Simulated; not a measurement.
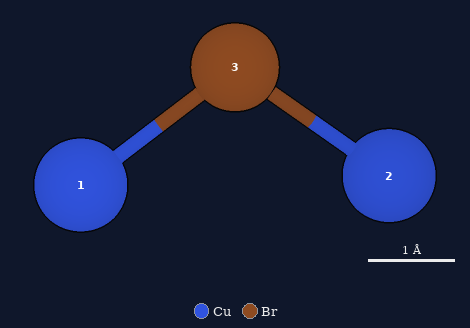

*The structure as given in the input (ball-and-stick view, seen at a tilt; atoms are numbered from 1 in the order of the input). Sticks mark near contacts.*

Bond lengths as drawn: Br–Cu 2.29 Å.

Molecular dynamics of Cu$_{2}$Br (charge +1)

The run: molecular dynamics of Cu$_{2}$Br, charge +1. Method and program: UKS BLYP/6-31G*.

The geometry comes from this level: PBE0-D4/def2-TZVP. Figures and captions count atoms from 1; the log counts them from 0 in places.

The program's output
```
Functional definition: BLYP
  name "BLYP"
  cite "Becke, Phys. Rev. A 38, 3098 (1988) doi:10.1103/PhysRevA.38.3098"
  cite "Lee, Yang & Parr, Phys. Rev. B 37, 785 (1988) doi:10.1103/PhysRevB.37.785"
  parameter beta = 0.0042
  parameter a = 0.04918
  parameter b = 0.132
  parameter c = 0.2533
  parameter d = 0.349
  exchange = b88_x(beta = beta)
  correlation = lyp_c(a = a, b = b, c = c, d = d)
these checks for a lower state are left out or cut short: starts
1078 factors; their error is unknown
mean field evaluation 1: about -159279.7761 eV, gradient 1.0e2 eV
mean field evaluation 2: about -157650.4082 eV, gradient 4.1e2 eV
mean field evaluation 4: about -159286.5730 eV, gradient 5.2e1 eV
mean field evaluation 8: about -159301.0494 eV, gradient 1.5e0 eV
mean field evaluation 16: about -159301.0383 eV, gradient 2.5e-3 eV
mean field -159301.03830525 eV, -5854.2051795960 hartree, gradient 2.7e-6 eV, S^2 0.000000; 0 other end points of the search recorded, 0 dependent functions left out
the calculation of the forces begins
reference -159301.03858745 eV, -5854.2051899665 hartree; 46, 46 occupied and 61, 61 virtual orbitals, 1078 factors
md step     0: t =     0.00 fs  T =  1500.0 K  F+E_penalty+E_count = -159301.03830525 eV  E_kin = 0.193890 eV  conserved = -159300.84441525 eV  (71 SCF iters)
these checks for a lower state are left out or cut short: starts, cluster_reference, orbital_swaps, neighbouring_geometries, increment
1078 factors; their error is unknown
mean field evaluation 32: about -159301.0459 eV, gradient 3.7e-5 eV
mean field -159301.04593767 eV, -5854.2054600821 hartree, gradient 5.7e-6 eV, S^2 0.000000; 0 other end points of the search recorded, 0 dependent functions left out
[... from here on the field's lines of each further geometry are left out, up to the last ...]
md step     1: t =     2.00 fs  T =  1558.9 K  F+E_penalty+E_count = -159301.04593767 eV  E_kin = 0.201502 eV  conserved = -159300.84443514 eV  (75 SCF iters)
md step     2: t =     4.00 fs  T =  1624.6 K  F+E_penalty+E_count = -159301.05446314 eV  E_kin = 0.209996 eV  conserved = -159300.84445864 eV  (297 SCF iters)
md step     3: t =     6.00 fs  T =  1693.7 K  F+E_penalty+E_count = -159301.06346742 eV  E_kin = 0.218934 eV  conserved = -159300.84450348 eV  (87 SCF iters)
md step     4: t =     8.00 fs  T =  1761.5 K  F+E_penalty+E_count = -159301.07232480 eV  E_kin = 0.227693 eV  conserved = -159300.84455581 eV  (75 SCF iters)
md step     5: t =    10.00 fs  T =  1822.3 K  F+E_penalty+E_count = -159301.08031148 eV  E_kin = 0.235544 eV  conserved = -159300.84461057 eV  (77 SCF iters)
md step     6: t =    12.00 fs  T =  1870.1 K  F+E_penalty+E_count = -159301.08667326 eV  E_kin = 0.241728 eV  conserved = -159300.84466498 eV  (76 SCF iters)
md step     7: t =    14.00 fs  T =  1899.4 K  F+E_penalty+E_count = -159301.09069084 eV  E_kin = 0.245522 eV  conserved = -159300.84471390 eV  (71 SCF iters)
md step     8: t =    16.00 fs  T =  1905.7 K  F+E_penalty+E_count = -159301.09175900 eV  E_kin = 0.246325 eV  conserved = -159300.84475155 eV  (72 SCF iters)
md step     9: t =    18.00 fs  T =  1885.7 K  F+E_penalty+E_count = -159301.08947578 eV  E_kin = 0.243741 eV  conserved = -159300.84477044 eV  (72 SCF iters)
md step    10: t =    20.00 fs  T =  1838.9 K  F+E_penalty+E_count = -159301.08375216 eV  E_kin = 0.237700 eV  conserved = -159300.84476265 eV  (72 SCF iters)
md step    11: t =    22.00 fs  T =  1768.2 K  F+E_penalty+E_count = -159301.07492802 eV  E_kin = 0.228556 eV  conserved = -159300.84472311 eV  (75 SCF iters)
md step    12: t =    24.00 fs  T =  1680.2 K  F+E_penalty+E_count = -159301.06385156 eV  E_kin = 0.217180 eV  conserved = -159300.84464634 eV  (148 SCF iters)
md step    13: t =    26.00 fs  T =  1585.4 K  F+E_penalty+E_count = -159301.05189534 eV  E_kin = 0.204935 eV  conserved = -159300.84455650 eV  (135 SCF iters)
md step    14: t =    28.00 fs  T =  1497.4 K  F+E_penalty+E_count = -159301.04075780 eV  E_kin = 0.193548 eV  conserved = -159300.84443807 eV  (65 SCF iters)
the calculation of the forces begins
reference -159301.03268505 eV, -5854.2049730575 hartree; 46, 46 occupied and 61, 61 virtual orbitals, 1078 factors
these checks for a lower state are left out or cut short: starts
1078 factors; their error is unknown
mean field -159301.03240773 eV, -5854.2049628661 hartree, gradient 8.3e-7 eV, S^2 0.000000; 0 other end points of the search recorded, 0 dependent functions left out
the calculation of the forces begins
reference -159301.03268505 eV, -5854.2049730575 hartree; 46, 46 occupied and 61, 61 virtual orbitals, 1078 factors
md step    15: t =    30.00 fs  T =  1431.0 K  F+E_penalty+E_count = -159301.03240773 eV  E_kin = 0.184966 eV  conserved = -159300.84431811 eV  (38 SCF iters)
```

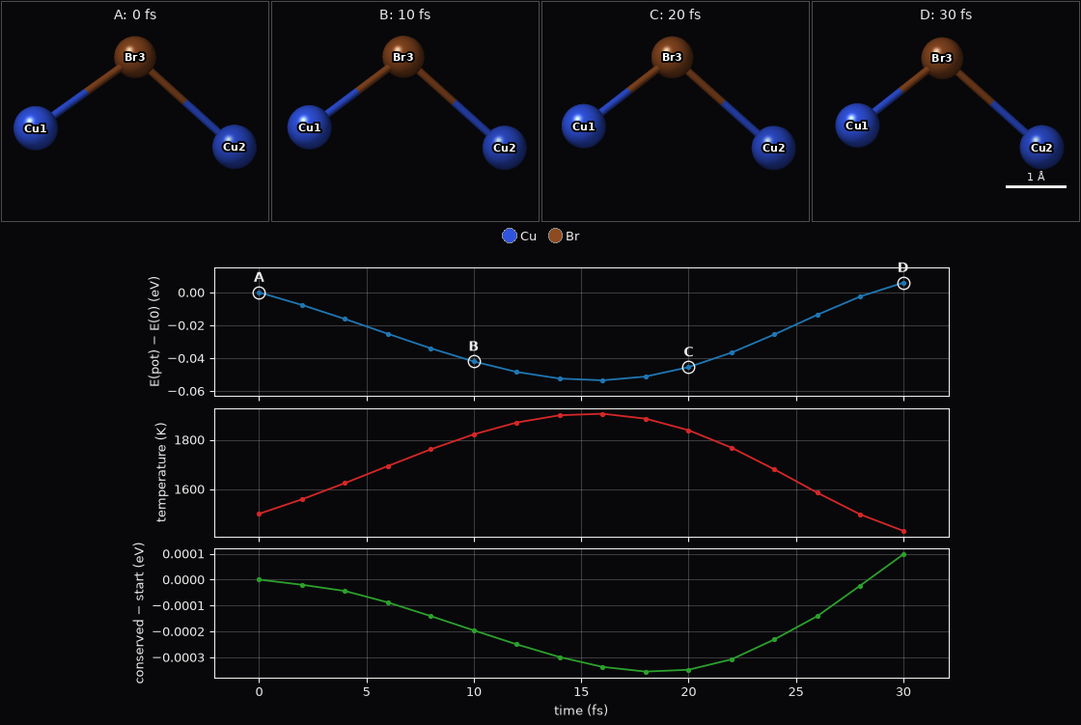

*Frames of the molecular dynamics (ball-and-stick, seen at a tilt) above the curves, on which the letters mark them.*

The trajectory kept here has 16 frames over 30 fs. The temperature starts at 1500 K, ranges from 1431 to 1906 K and averages 1699 K over the second half. The potential energy ends 0.006 eV above its first value. The conserved quantity stays within 0.00045 eV. After an unweighted best fit of the last frame on the first, the root-mean-square displacement is 0.13 Å.

```
Total energy: -159301.03268505 eV, -5854.2049730575 hartree
Atom 0 at     0.980255    -0.954574    -0.986570 Å, force     1.392562    -0.289233    -1.762062 eV/Å
Atom 1 at    -0.729029     1.596427     0.434144 Å, force     0.292273    -1.210203     0.018636 eV/Å
Atom 2 at    -0.265148    -0.631449     0.567504 Å, force    -1.684835     1.499436     1.743426 eV/Å
Dipole moment:     0.218930     0.507419    -0.463863 e Å
Checks for a lower state left out: starts
```

Trajectory as extended XYZ (Å, eV, eV/Å), 16 frames, from step=0 to step=15
```
3
Properties=species:S:1:pos:R:3:forces:R:3 step=0 time_fs=0.0 energy=-159301.03830 temperature=1500.0
Cu    1.0960   -1.0525   -1.1081   -0.8260   0.3053   1.0000
Cu   -0.7768    1.6435    0.4820    0.2889  -1.2997   0.0534
Br   -0.3192   -0.5910    0.6261    0.5371   0.9944  -1.0534
3
Properties=species:S:1:pos:R:3:forces:R:3 step=1 time_fs=2.0 energy=-159301.04594 temperature=1558.9
Cu    1.0894   -1.0465   -1.1013   -0.7645   0.2800   0.9263
Cu   -0.7750    1.6464    0.4786    0.2994  -1.3522   0.0571
Br   -0.3154   -0.5981    0.6234    0.4651   1.0722  -0.9834
3
Properties=species:S:1:pos:R:3:forces:R:3 step=2 time_fs=4.0 energy=-159301.05446 temperature=1624.6
Cu    1.0823   -1.0403   -1.0939   -0.6912   0.2520   0.8379
Cu   -0.7729    1.6484    0.4752    0.3064  -1.3871   0.0596
Br   -0.3114   -0.6046    0.6202    0.3848   1.1352  -0.8976
3
Properties=species:S:1:pos:R:3:forces:R:3 step=3 time_fs=6.0 energy=-159301.06347 temperature=1693.7
Cu    1.0748   -1.0340   -1.0860   -0.6046   0.2211   0.7328
Cu   -0.7707    1.6496    0.4718    0.3112  -1.4104   0.0611
Br   -0.3072   -0.6106    0.6166    0.2935   1.1893  -0.7939
3
Properties=species:S:1:pos:R:3:forces:R:3 step=4 time_fs=8.0 energy=-159301.07232 temperature=1761.5
Cu    1.0669   -1.0275   -1.0776   -0.5034   0.1874   0.6090
Cu   -0.7683    1.6499    0.4685    0.3150  -1.4270   0.0615
Br   -0.3028   -0.6160    0.6126    0.1884   1.2395  -0.6705
3
Properties=species:S:1:pos:R:3:forces:R:3 step=5 time_fs=10.0 energy=-159301.08031 temperature=1822.3
Cu    1.0587   -1.0209   -1.0689   -0.3864   0.1508   0.4650
Cu   -0.7657    1.6493    0.4652    0.3180  -1.4375   0.0611
Br   -0.2984   -0.6208    0.6082    0.0684   1.2866  -0.5261
3
Properties=species:S:1:pos:R:3:forces:R:3 step=6 time_fs=12.0 energy=-159301.08667 temperature=1870.1
Cu    1.0502   -1.0142   -1.0599   -0.2529   0.1114   0.3002
Cu   -0.7629    1.6479    0.4620    0.3202  -1.4425   0.0599
Br   -0.2939   -0.6249    0.6037   -0.0673   1.3312  -0.3600
3
Properties=species:S:1:pos:R:3:forces:R:3 step=7 time_fs=14.0 energy=-159301.09069 temperature=1899.4
Cu    1.0416   -1.0075   -1.0507   -0.1030   0.0692   0.1142
Cu   -0.7599    1.6456    0.4587    0.3218  -1.4426   0.0578
Br   -0.2894   -0.6285    0.5989   -0.2187   1.3735  -0.1720
3
Properties=species:S:1:pos:R:3:forces:R:3 step=8 time_fs=16.0 energy=-159301.09176 temperature=1905.7
Cu    1.0330   -1.0007   -1.0414    0.0632   0.0244  -0.0926
Cu   -0.7567    1.6424    0.4556    0.3226  -1.4379   0.0550
Br   -0.2851   -0.6313    0.5941   -0.3858   1.4135   0.0376
3
Properties=species:S:1:pos:R:3:forces:R:3 step=9 time_fs=18.0 energy=-159301.08948 temperature=1885.7
Cu    1.0244   -0.9939   -1.0322    0.2447  -0.0226  -0.3191
Cu   -0.7533    1.6384    0.4524    0.3228  -1.4285   0.0516
Br   -0.2809   -0.6335    0.5893   -0.5675   1.4511   0.2675
3
Properties=species:S:1:pos:R:3:forces:R:3 step=10 time_fs=20.0 energy=-159301.08375 temperature=1838.9
Cu    1.0159   -0.9871   -1.0232    0.4390  -0.0712  -0.5622
Cu   -0.7497    1.6335    0.4493    0.3223  -1.4143   0.0476
Br   -0.2771   -0.6350    0.5846   -0.7613   1.4855   0.5147
3
Properties=species:S:1:pos:R:3:forces:R:3 step=11 time_fs=22.0 energy=-159301.07493 temperature=1768.2
Cu    1.0078   -0.9804   -1.0146    0.6418  -0.1202  -0.8165
Cu   -0.7460    1.6277    0.4462    0.3208  -1.3950   0.0429
Br   -0.2735   -0.6358    0.5802   -0.9626   1.5152   0.7736
3
Properties=species:S:1:pos:R:3:forces:R:3 step=12 time_fs=24.0 energy=-159301.06385 temperature=1680.2
Cu    1.0000   -0.9738   -1.0064    0.8468  -0.1681  -1.0742
Cu   -0.7420    1.6211    0.4432    0.3184  -1.3699   0.0377
Br   -0.2705   -0.6358    0.5761   -1.1652   1.5380   1.0364
3
Properties=species:S:1:pos:R:3:forces:R:3 step=13 time_fs=26.0 energy=-159301.05190 temperature=1585.4
Cu    0.9927   -0.9672   -0.9990    1.0463  -0.2135  -1.3252
Cu   -0.7379    1.6137    0.4401    0.3132  -1.3325   0.0320
Br   -0.2680   -0.6351    0.5726   -1.3595   1.5460   1.2932
3
Properties=species:S:1:pos:R:3:forces:R:3 step=14 time_fs=28.0 energy=-159301.04076 temperature=1497.4
Cu    0.9861   -0.9608   -0.9923    1.2314  -0.2548  -1.5584
Cu   -0.7335    1.6054    0.4371    0.3041  -1.2775   0.0256
Br   -0.2662   -0.6336    0.5697   -1.5354   1.5323   1.5328
3
Properties=species:S:1:pos:R:3:forces:R:3 step=15 time_fs=30.0 energy=-159301.03241 temperature=1431.0
Cu    0.9803   -0.9546   -0.9866    1.3926  -0.2892  -1.7621
Cu   -0.7290    1.5964    0.4341    0.2923  -1.2102   0.0186
Br   -0.2651   -0.6314    0.5675   -1.6848   1.4994   1.7434
```

This output came from the following input.

Input file
```yaml
crystal:
  periodic: [false, false, false]
  atoms:
    - {symbol: Cu, position_ang: [1.096045, -1.052499, -1.108118]}
    - {symbol: Cu, position_ang: [-0.776812, 1.643531, 0.482041]}
    - {symbol: Br, position_ang: [-0.319233, -0.591032, 0.626077]}
basis:
  gaussian: {orbitals: "6-31G*"}
total_charge: 1
magnetization: {spin_polarized: true, initial_magnetization: 0}
hamiltonian: {xc: {name: BLYP}}
md: {timestep: 2 fs, n_steps: 15, ensemble: nvt_nose_hoover, temperature: 1500, initial_velocities: maxwell_boltzmann, seed: 294}
scf: {omitted_lower_state_checks: [starts]}
```

Launched with:
```bash
dft run in.yaml --threads 4 --pin off --events-out ev --progress --plain --max-ram 3916MiB
```

Results in brief

- outcome: finished
- mean temperature over the second half: 1699 K
- trajectory: 15 steps, 30 fs
- ensemble: nvt_nose_hoover
- temperature in the input: 1500 K
- time step: 2 fs
- potential energy (last step): −159301.0327 eV
- SCF solution under orbital rotations (last step): stable
- largest force (length of the vector) (last step): 2.851 eV/Å
- hardware: 4 threads of Arm Neoverse V2, 95 GiB of memory available, shared host
- wall time: 1.8 min (CPU time 6.5 min)
- peak memory: 0.27 GiB

Remarks

So short a trajectory is not equilibrated.
